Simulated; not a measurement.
**GaHF (doublet): PBE, BLYP, r2SCAN, B97M-V, PBE0, B3LYP, wB97M-V, B2PLYP over vertical spin and charge gaps, def2-QZVPP**

How well do these functionals follow the top wave-function level for GaHF (doublet) over vertical spin and charge gaps?

Method: def2-QZVPP, all electrons in the functionals, frozen cores in the correlation of double hybrids and RPA; program: unnamed code, Gaussian basis.

To be run: PBE, BLYP, r2SCAN, B97M-V, PBE0, B3LYP, wB97M-V, B2PLYP, at charge 0, doublet; charge 0, quartet; charge 1, singlet; charge 1, triplet (not every functional at every point).

6 further runs of the same task are left out: 6 set aside as unsound or not needed.

### Step 1. The system

The geometry is a PBE0/def2-TZVP stationary point (not a proven minimum). No spin-orbit coupling is included. The filled d shell of Ga may be among the frozen orbitals whatever the setting's name suggests; the logs give the count.

3 atoms, charge 0, spin multiplicity 2.

Atoms are counted from 1 here; the program's logs count them from 0.

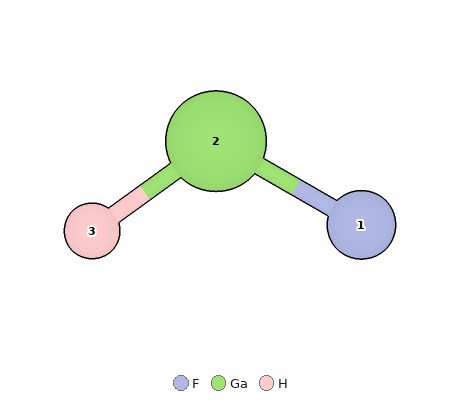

The geometry (fluorine light blue, gallium green, hydrogen pink); atoms are numbered from 1 in the order of the file.

No dispersion term is added; B97M-V, wB97M-V hold VV10 nonlocal correlation. B3LYP takes the VWN-RPA correlation.

The geometry shown and the zero of energy belong to the point charge 0, doublet. The yardstick, RCCSD(T), and other wave-function levels (R restricted, U unrestricted, valence and pair active spaces) come from earlier runs.

### Step 2. PBE, charge 0, doublet

Input file in.yaml:

```yaml
crystal:
  periodic: [false, false, false]
  atoms:
    - {symbol: F, position_ang: [0.000000, 0.084867, 1.398020]}
    - {symbol: Ga, position_ang: [0.000000, -0.042993, -0.364625]}
    - {symbol: H, position_ang: [0.000000, 1.374322, -1.128426]}
basis:
  gaussian: {orbitals: "def2-QZVPP.json"}
magnetization: {spin_polarized: true, initial_magnetization: 1}
hamiltonian: {xc: {name: PBE}}
output: {orbitals: {seedname: orbitals}}
```

Launch:

```sh
> dft run in.yaml --threads 1 --pin off --events-out ev --progress --plain --max-ram 2393MiB
```

The program printed:

```text
Functional definition: PBE
  name "PBE"
  cite "Perdew, Burke & Ernzerhof, Phys. Rev. Lett. 77, 3865 (1996) doi:10.1103/PhysRevLett.77.3865"
  parent pbe
  parameter kappa = 0.804
  parameter beta = 0.06672455060314922
  exchange = pbe_x(kappa = kappa, mu = beta*pi^2/3)
  correlation = pbe_c(beta = beta)
762 factors; their error is unknown
mean field evaluation 1: about -55099.3688 eV, gradient 3.8e1 eV
mean field evaluation 2: about -55020.2794 eV, gradient 1.5e2 eV
mean field evaluation 4: about -55102.9413 eV, gradient 1.2e1 eV
mean field evaluation 8: about -55103.2145 eV, gradient 3.9e-2 eV
mean field evaluation 16: about -55103.2074 eV, gradient 3.1e-5 eV
mean field -55103.20742225 eV, -2025.0055224723 hartree, gradient 3.1e-5 eV, S^2 0.753254; 0 other end points of the search recorded, 0 dependent functions left out
reference -55103.20746417 eV, -2025.0055240128 hartree; 21, 20 occupied and 155, 156 virtual orbitals, 762 factors
Total energy: -55103.20746417 eV, -2025.0055240128 hartree
```

It took 6.5 s on 1 thread of Arm Neoverse N1, shared host.

From the report: ⟨S²⟩ of the determinant 0.753 (pure doublet: 0.75).

### Step 3. PBE, charge 1, singlet

in.yaml: that of step 2 with these lines changed.

```diff
@@ -8,3 +8,3 @@
   gaussian: {orbitals: "def2-QZVPP.json"}
-magnetization: {spin_polarized: true, initial_magnetization: 1}
+total_charge: 1
 hamiltonian: {xc: {name: PBE}}
```

The command is unchanged.

The program printed:

```text
Functional definition: PBE
  name "PBE"
  cite "Perdew, Burke & Ernzerhof, Phys. Rev. Lett. 77, 3865 (1996) doi:10.1103/PhysRevLett.77.3865"
  parent pbe
  parameter kappa = 0.804
  parameter beta = 0.06672455060314922
  exchange = pbe_x(kappa = kappa, mu = beta*pi^2/3)
  correlation = pbe_c(beta = beta)
762 factors; their error is unknown
mean field evaluation 1: about -55073.5096 eV, gradient 1.2e2 eV
mean field evaluation 2: about -54788.5178 eV, gradient 2.6e2 eV
mean field evaluation 4: about -55091.9938 eV, gradient 3.0e1 eV
mean field evaluation 8: about -55094.3345 eV, gradient 7.1e-1 eV
mean field evaluation 16: about -55094.3281 eV, gradient 1.1e-4 eV
mean field -55094.32813431 eV, -2024.6792146590 hartree, gradient 1.5e-5 eV, S^2 0.000000; 0 other end points of the search recorded, 0 dependent functions left out
reference -55094.32816803 eV, -2024.6792158983 hartree; 20, 20 occupied and 156, 156 virtual orbitals, 762 factors
Total energy: -55094.32816803 eV, -2024.6792158983 hartree
```

Wall time 4.1 s (1 thread of Arm Neoverse N1, shared host).

From charge 0, doublet: +856.7 kJ/mol.

### Step 4. BLYP, charge 0, doublet

in.yaml: that of step 3 with these lines changed.

```diff
@@ -8,4 +8,3 @@
   gaussian: {orbitals: "def2-QZVPP.json"}
-total_charge: 1
-hamiltonian: {xc: {name: PBE}}
-output: {orbitals: {seedname: orbitals}}
+magnetization: {spin_polarized: true, initial_magnetization: 1}
+hamiltonian: {xc: {name: BLYP}}
```

Launched as before.

The program printed:

```text
Functional definition: BLYP
  name "BLYP"
  cite "Becke, Phys. Rev. A 38, 3098 (1988) doi:10.1103/PhysRevA.38.3098"
  cite "Lee, Yang & Parr, Phys. Rev. B 37, 785 (1988) doi:10.1103/PhysRevB.37.785"
  parameter beta = 0.0042
  parameter a = 0.04918
  parameter b = 0.132
  parameter c = 0.2533
  parameter d = 0.349
  exchange = b88_x(beta = beta)
  correlation = lyp_c(a = a, b = b, c = c, d = d)
762 factors; their error is unknown
mean field evaluation 1: about -55111.4498 eV, gradient 4.0e1 eV
mean field evaluation 2: about -55022.2488 eV, gradient 1.6e2 eV
mean field evaluation 4: about -55115.3428 eV, gradient 1.3e1 eV
mean field evaluation 8: about -55115.6623 eV, gradient 4.5e-2 eV
mean field evaluation 16: about -55115.6553 eV, gradient 3.9e-5 eV
mean field -55115.65531041 eV, -2025.4629739246 hartree, gradient 3.8e-5 eV, S^2 0.753145; 0 other end points of the search recorded, 0 dependent functions left out
reference -55115.65558698 eV, -2025.4629840884 hartree; 21, 20 occupied and 155, 156 virtual orbitals, 762 factors
Total energy: -55115.65558698 eV, -2025.4629840884 hartree
```

It took 7 s on 1 thread of Arm Neoverse N1, shared host.

From the report: ⟨S²⟩ of the determinant 0.753 (pure doublet: 0.75).

### Step 5. BLYP, charge 1, singlet

in.yaml: that of step 4 with these lines changed.

```diff
@@ -8,3 +8,3 @@
   gaussian: {orbitals: "def2-QZVPP.json"}
-magnetization: {spin_polarized: true, initial_magnetization: 1}
+total_charge: 1
 hamiltonian: {xc: {name: BLYP}}
```

Same command.

The program printed:

```text
Functional definition: BLYP
  name "BLYP"
  cite "Becke, Phys. Rev. A 38, 3098 (1988) doi:10.1103/PhysRevA.38.3098"
  cite "Lee, Yang & Parr, Phys. Rev. B 37, 785 (1988) doi:10.1103/PhysRevB.37.785"
  parameter beta = 0.0042
  parameter a = 0.04918
  parameter b = 0.132
  parameter c = 0.2533
  parameter d = 0.349
  exchange = b88_x(beta = beta)
  correlation = lyp_c(a = a, b = b, c = c, d = d)
762 factors; their error is unknown
mean field evaluation 1: about -55085.1305 eV, gradient 1.3e2 eV
mean field evaluation 2: about -54795.3397 eV, gradient 2.6e2 eV
mean field evaluation 4: about -55104.1821 eV, gradient 3.3e1 eV
mean field evaluation 8: about -55106.8189 eV, gradient 8.3e-1 eV
mean field evaluation 16: about -55106.8128 eV, gradient 1.3e-4 eV
mean field -55106.81284199 eV, -2025.1380192037 hartree, gradient 1.5e-5 eV, S^2 0.000000; 0 other end points of the search recorded, 0 dependent functions left out
reference -55106.81309461 eV, -2025.1380284876 hartree; 20, 20 occupied and 156, 156 virtual orbitals, 762 factors
Total energy: -55106.81309461 eV, -2025.1380284876 hartree
```

Wall time 4.7 s (1 thread of Arm Neoverse N1, shared host).

From charge 0, doublet: +853.2 kJ/mol.

### Step 6. r2SCAN, charge 0, doublet

in.yaml: that of step 5 with these lines changed.

```diff
@@ -8,3 +8,3 @@
   gaussian: {orbitals: "def2-QZVPP.json"}
-total_charge: 1
-hamiltonian: {xc: {name: BLYP}}
+magnetization: {spin_polarized: true, initial_magnetization: 1}
+hamiltonian: {xc: {name: r2SCAN}}
```

Same command.

The program printed:

```text
Functional definition: r2SCAN
  name "r2SCAN"
  cite "Furness, Kaplan, Ning, Perdew & Sun, J. Phys. Chem. Lett. 11, 8208 (2020) doi:10.1021/acs.jpclett.0c02405"
  cite "Furness, Kaplan, Ning, Perdew & Sun, J. Phys. Chem. Lett. 11, 9248 (2020) doi:10.1021/acs.jpclett.0c03077"
  parent r2scan
  parameter k0 = 0.174
  parameter k1 = 0.065
  parameter a1 = 4.9479
  exchange = r2scan_x(k0 = k0, k1 = k1, a1 = a1)
  correlation = r2scan_c
762 factors; their error is unknown
mean field evaluation 1: about -55108.9149 eV, gradient 3.4e1 eV
mean field evaluation 2: about -55056.2468 eV, gradient 1.3e2 eV
mean field evaluation 4: about -55112.0999 eV, gradient 9.1e0 eV
mean field evaluation 8: about -55112.2557 eV, gradient 1.8e-1 eV
mean field evaluation 16: about -55112.2497 eV, gradient 8.6e-5 eV
mean field -55112.24968324 eV, -2025.3378194344 hartree, gradient 8.7e-5 eV, S^2 0.757820; 0 other end points of the search recorded, 0 dependent functions left out
reference -55112.24970016 eV, -2025.3378200564 hartree; 21, 20 occupied and 155, 156 virtual orbitals, 762 factors
Total energy: -55112.24970016 eV, -2025.3378200564 hartree
```

It took 17 s on 1 thread of Arm Neoverse N1, shared host.

From the report: ⟨S²⟩ of the determinant 0.758 (pure doublet: 0.75).

### Step 7. r2SCAN, charge 1, singlet

in.yaml: that of step 6 with these lines changed.

```diff
@@ -8,3 +8,3 @@
   gaussian: {orbitals: "def2-QZVPP.json"}
-magnetization: {spin_polarized: true, initial_magnetization: 1}
+total_charge: 1
 hamiltonian: {xc: {name: r2SCAN}}
```

Same command.

The program printed:

```text
Functional definition: r2SCAN
  name "r2SCAN"
  cite "Furness, Kaplan, Ning, Perdew & Sun, J. Phys. Chem. Lett. 11, 8208 (2020) doi:10.1021/acs.jpclett.0c02405"
  cite "Furness, Kaplan, Ning, Perdew & Sun, J. Phys. Chem. Lett. 11, 9248 (2020) doi:10.1021/acs.jpclett.0c03077"
  parent r2scan
  parameter k0 = 0.174
  parameter k1 = 0.065
  parameter a1 = 4.9479
  exchange = r2scan_x(k0 = k0, k1 = k1, a1 = a1)
  correlation = r2scan_c
762 factors; their error is unknown
mean field evaluation 1: about -55084.7993 eV, gradient 1.1e2 eV
mean field evaluation 2: about -54820.7560 eV, gradient 2.5e2 eV
mean field evaluation 4: about -55102.1951 eV, gradient 1.9e1 eV
mean field evaluation 8: about -55103.1439 eV, gradient 3.7e-1 eV
mean field evaluation 16: about -55103.1364 eV, gradient 9.9e-5 eV
mean field -55103.13638990 eV, -2025.0029120813 hartree, gradient 2.0e-5 eV, S^2 0.000000; 0 other end points of the search recorded, 0 dependent functions left out
reference -55103.13639947 eV, -2025.0029124330 hartree; 20, 20 occupied and 156, 156 virtual orbitals, 762 factors
Total energy: -55103.13639947 eV, -2025.0029124330 hartree
```

Run time: 8.5 s. Hardware: 1 thread of Arm Neoverse N1, shared host.

From charge 0, doublet: +879.3 kJ/mol.

### Step 8. B97M-V, charge 0, doublet

in.yaml: that of step 7 with these lines changed.

```diff
@@ -8,3 +8,3 @@
   gaussian: {orbitals: "def2-QZVPP.json"}
-total_charge: 1
-hamiltonian: {xc: {name: r2SCAN}}
+magnetization: {spin_polarized: true, initial_magnetization: 1}
+hamiltonian: {xc: {name: B97M-V}}
```

Same command.

The program printed (excerpt; [...] marks lines left out):

```text
Functional definition: B97M-V
  name "B97M-V"
  cite "Mardirossian & Head-Gordon, J. Chem. Phys. 142, 074111 (2015) doi:10.1063/1.4907719"
  cite "Becke, J. Chem. Phys. 107, 8554 (1997) doi:10.1063/1.475007"
  cite "Vydrov & Van Voorhis, J. Chem. Phys. 133, 244103 (2010) doi:10.1063/1.3521275"
  # Of w^i u^j: cxij and so on, Table III.
[...]
  gx(w, u) = cx00 + cx01*u + cx02*u^2 + (cx10 + cx11*u)*w
  gss(w, u) = css00 + css02*u^2 + css10*w + (css32*w^3 + css42*w^4)*u^2
  gos(w, u) = cos00 + cos01*u + cos03*u^3 + cos10*w + cos32*w^3*u^2
[...]
      + integral(e_c_pw_mod_opposite_spin*gos(b97_w_opposite, b97_u_opposite)) + vv10(b, c)
762 factors; their error is unknown
[...]
mean field -55102.49638667 eV, -2024.9793923966 hartree, gradient 4.8e-5 eV, S^2 0.752668; 0 other end points of the search recorded, 0 dependent functions left out
reference -55102.49644691 eV, -2024.9793946103 hartree; 21, 20 occupied and 155, 156 virtual orbitals, 762 factors
Total energy: -55102.49644691 eV, -2024.9793946103 hartree
```

Run time: 28 s. Hardware: 1 thread of Arm Neoverse N1, shared host; peak memory 0.27 GiB.

From the report: ⟨S²⟩ of the determinant 0.753 (pure doublet: 0.75).

### Step 9. B97M-V, charge 1, singlet

in.yaml: that of step 8 with these lines changed.

```diff
@@ -8,3 +8,3 @@
   gaussian: {orbitals: "def2-QZVPP.json"}
-magnetization: {spin_polarized: true, initial_magnetization: 1}
+total_charge: 1
 hamiltonian: {xc: {name: B97M-V}}
```

Launched as before.

The program printed (excerpt; [...] marks lines left out):

```text
Functional definition: B97M-V
  name "B97M-V"
  cite "Mardirossian & Head-Gordon, J. Chem. Phys. 142, 074111 (2015) doi:10.1063/1.4907719"
  cite "Becke, J. Chem. Phys. 107, 8554 (1997) doi:10.1063/1.475007"
  cite "Vydrov & Van Voorhis, J. Chem. Phys. 133, 244103 (2010) doi:10.1063/1.3521275"
  # Of w^i u^j: cxij and so on, Table III.
[...]
  gx(w, u) = cx00 + cx01*u + cx02*u^2 + (cx10 + cx11*u)*w
  gss(w, u) = css00 + css02*u^2 + css10*w + (css32*w^3 + css42*w^4)*u^2
  gos(w, u) = cos00 + cos01*u + cos03*u^3 + cos10*w + cos32*w^3*u^2
[...]
      + integral(e_c_pw_mod_opposite_spin*gos(b97_w_opposite, b97_u_opposite)) + vv10(b, c)
762 factors; their error is unknown
[...]
mean field -55093.53985364 eV, -2024.6502458787 hartree, gradient 3.1e-5 eV, S^2 0.000000; 0 other end points of the search recorded, 0 dependent functions left out
reference -55093.53990093 eV, -2024.6502476165 hartree; 20, 20 occupied and 156, 156 virtual orbitals, 762 factors
Total energy: -55093.53990093 eV, -2024.6502476165 hartree
```

Run time: 16 s. Hardware: 1 thread of Arm Neoverse N1, shared host.

From charge 0, doublet: +864.2 kJ/mol.

### Step 10. PBE0, charge 0, doublet

in.yaml: that of step 9 with these lines changed.

```diff
@@ -8,3 +8,4 @@
   gaussian: {orbitals: "def2-QZVPP.json"}
-total_charge: 1
-hamiltonian: {xc: {name: B97M-V}}
+magnetization: {spin_polarized: true, initial_magnetization: 1}
+hamiltonian: {xc: {name: PBE0}}
+output: {orbitals: {seedname: orbitals}}
```

The command is unchanged.

The program printed:

```text
Functional definition: PBE0
  name "PBE0"
  cite "Adamo & Barone, J. Chem. Phys. 110, 6158 (1999) doi:10.1063/1.478522"
  cite "Perdew, Burke & Ernzerhof, Phys. Rev. Lett. 77, 3865 (1996) doi:10.1103/PhysRevLett.77.3865"
  parent pbe
  parameter a = 0.25
  parameter kappa = 0.804
  parameter beta = 0.06672455060314922
  exchange = (1 - a)*pbe_x(kappa = kappa, mu = beta*pi^2/3) + a*exact_x
  correlation = pbe_c(beta = beta)
829 factors; their error is unknown
mean field evaluation 1: about -55101.0083 eV, gradient 3.1e1 eV
mean field evaluation 2: about -55085.0866 eV, gradient 7.9e1 eV
mean field evaluation 4: about -55103.9101 eV, gradient 4.1e0 eV
mean field evaluation 8: about -55104.0917 eV, gradient 3.3e-1 eV
mean field evaluation 16: about -55104.0918 eV, gradient 2.6e-5 eV
mean field -55104.09177499 eV, -2025.0380218361 hartree, gradient 2.6e-5 eV, S^2 0.755305; 0 other end points of the search recorded, 0 dependent functions left out
reference -55104.09180638 eV, -2025.0380229897 hartree; 21, 20 occupied and 155, 156 virtual orbitals, 829 factors
Total energy: -55104.09180638 eV, -2025.0380229897 hartree
```

Run time: 11 s. Hardware: 1 thread of Arm Neoverse N1, shared host; peak memory 0.34 GiB.

From the report: ⟨S²⟩ of the determinant 0.755 (pure doublet: 0.75).

### Step 11. PBE0, charge 1, singlet

in.yaml: that of step 10 with these lines changed.

```diff
@@ -8,3 +8,3 @@
   gaussian: {orbitals: "def2-QZVPP.json"}
-magnetization: {spin_polarized: true, initial_magnetization: 1}
+total_charge: 1
 hamiltonian: {xc: {name: PBE0}}
```

Launched as before.

The program printed:

```text
Functional definition: PBE0
  name "PBE0"
  cite "Adamo & Barone, J. Chem. Phys. 110, 6158 (1999) doi:10.1063/1.478522"
  cite "Perdew, Burke & Ernzerhof, Phys. Rev. Lett. 77, 3865 (1996) doi:10.1103/PhysRevLett.77.3865"
  parent pbe
  parameter a = 0.25
  parameter kappa = 0.804
  parameter beta = 0.06672455060314922
  exchange = (1 - a)*pbe_x(kappa = kappa, mu = beta*pi^2/3) + a*exact_x
  correlation = pbe_c(beta = beta)
829 factors; their error is unknown
mean field evaluation 1: about -55078.3325 eV, gradient 1.1e2 eV
mean field evaluation 2: about -54843.1047 eV, gradient 2.5e2 eV
mean field evaluation 4: about -55094.7747 eV, gradient 9.1e0 eV
mean field evaluation 8: about -55094.9270 eV, gradient 1.7e-1 eV
mean field evaluation 16: about -55095.0801 eV, gradient 6.8e-5 eV
mean field -55095.08014505 eV, -2024.7068505441 hartree, gradient 6.8e-5 eV, S^2 0.000000; 0 other end points of the search recorded, 0 dependent functions left out
reference -55095.08016899 eV, -2024.7068514237 hartree; 20, 20 occupied and 156, 156 virtual orbitals, 829 factors
Total energy: -55095.08016899 eV, -2024.7068514237 hartree
```

Run time: 6 s. Hardware: 1 thread of Arm Neoverse N1, shared host; peak memory 0.29 GiB.

From charge 0, doublet: +869.5 kJ/mol.

### Step 12. B3LYP, charge 0, doublet

in.yaml: that of step 11 with these lines changed.

```diff
@@ -8,4 +8,3 @@
   gaussian: {orbitals: "def2-QZVPP.json"}
-total_charge: 1
-hamiltonian: {xc: {name: PBE0}}
-output: {orbitals: {seedname: orbitals}}
+magnetization: {spin_polarized: true, initial_magnetization: 1}
+hamiltonian: {xc: {name: B3LYP}}
```

Same command.

The program printed (excerpt; [...] marks lines left out):

```text
Functional definition: B3LYP
  name "B3LYP"
  cite "Stephens, Devlin, Chabalowski & Frisch, J. Phys. Chem. 98, 11623 (1994) doi:10.1021/j100096a001"
  cite "Becke, Phys. Rev. A 38, 3098 (1988) doi:10.1103/PhysRevA.38.3098"
  cite "Lee, Yang & Parr, Phys. Rev. B 37, 785 (1988) doi:10.1103/PhysRevB.37.785"
  cite "Vosko, Wilk & Nusair, Can. J. Phys. 58, 1200 (1980) doi:10.1139/p80-159"
[...]
824 factors; their error is unknown
[...]
mean field -55115.16596637 eV, -2025.4449908629 hartree, gradient 2.7e-5 eV, S^2 0.754686; 0 other end points of the search recorded, 0 dependent functions left out
reference -55115.16617396 eV, -2025.4449984915 hartree; 21, 20 occupied and 155, 156 virtual orbitals, 824 factors
Total energy: -55115.16617396 eV, -2025.4449984915 hartree
```

Run time: 11 s. Hardware: 1 thread of Arm Neoverse N1, shared host; peak memory 0.34 GiB.

From the report: ⟨S²⟩ of the determinant 0.755 (pure doublet: 0.75).

### Step 13. B3LYP, charge 1, singlet

in.yaml: that of step 12 with these lines changed.

```diff
@@ -8,3 +8,3 @@
   gaussian: {orbitals: "def2-QZVPP.json"}
-magnetization: {spin_polarized: true, initial_magnetization: 1}
+total_charge: 1
 hamiltonian: {xc: {name: B3LYP}}
```

The command is unchanged.

The program printed (excerpt; [...] marks lines left out):

```text
Functional definition: B3LYP
  name "B3LYP"
  cite "Stephens, Devlin, Chabalowski & Frisch, J. Phys. Chem. 98, 11623 (1994) doi:10.1021/j100096a001"
  cite "Becke, Phys. Rev. A 38, 3098 (1988) doi:10.1103/PhysRevA.38.3098"
  cite "Lee, Yang & Parr, Phys. Rev. B 37, 785 (1988) doi:10.1103/PhysRevB.37.785"
  cite "Vosko, Wilk & Nusair, Can. J. Phys. 58, 1200 (1980) doi:10.1139/p80-159"
[...]
824 factors; their error is unknown
[...]
mean field -55106.06789701 eV, -2025.1106429808 hartree, gradient 1.7e-5 eV, S^2 0.000000; 0 other end points of the search recorded, 0 dependent functions left out
reference -55106.06808230 eV, -2025.1106497901 hartree; 20, 20 occupied and 156, 156 virtual orbitals, 824 factors
Total energy: -55106.06808230 eV, -2025.1106497901 hartree
```

Run time: 7 s. Hardware: 1 thread of Arm Neoverse N1, shared host; peak memory 0.29 GiB.

From charge 0, doublet: +877.8 kJ/mol.

### Step 14. wB97M-V, charge 0, doublet

in.yaml: that of step 13 with these lines changed.

```diff
@@ -8,3 +8,4 @@
   gaussian: {orbitals: "def2-QZVPP.json"}
-total_charge: 1
-hamiltonian: {xc: {name: B3LYP}}
+magnetization: {spin_polarized: true, initial_magnetization: 1}
+hamiltonian: {xc: {name: wB97M-V}}
+output: {orbitals: {seedname: orbitals}}
```

Launched as before.

The program printed (excerpt; [...] marks lines left out):

```text
Functional definition: wB97M-V
  name "wB97M-V"
  cite "Mardirossian & Head-Gordon, J. Chem. Phys. 144, 214110 (2016) doi:10.1063/1.4952647"
  cite "Becke, J. Chem. Phys. 107, 8554 (1997) doi:10.1063/1.475007"
  cite "Vydrov & Van Voorhis, J. Chem. Phys. 133, 244103 (2010) doi:10.1063/1.3521275"
  # Of w^i u^j: cxij and so on, Table III.
[...]
  gx(w, u) = 1 - cx + cx01*u + cx10*w
  gss(w, u) = css00 + css04*u^4 + css10*w + css20*w^2 + css43*w^4*u^3
  gos(w, u) = cos00 + cos10*w + (cos20 + cos21*u)*w^2 + (cos60 + cos61*u)*w^6
[...]
      + integral(e_c_pw_mod_opposite_spin*gos(b97_w_opposite, b97_u_opposite)) + vv10(b, c)
824 factors; their error is unknown
134 factors; integrals over basis functions are off by at most 5.8e-5 eV
[...]
mean field -55109.98775958 eV, -2025.2546952731 hartree, gradient 4.2e-5 eV, S^2 0.754723; 0 other end points of the search recorded, 0 dependent functions left out
reference -55109.98780516 eV, -2025.2546969482 hartree; 21, 20 occupied and 155, 156 virtual orbitals, 824 factors
Total energy: -55109.98780516 eV, -2025.2546969482 hartree
```

Wall time 30 s (1 thread of Arm Neoverse N1, shared host); peak memory 0.48 GiB.

From the report: ⟨S²⟩ of the determinant 0.755 (pure doublet: 0.75).

(Part 1 of 2 ends here.)
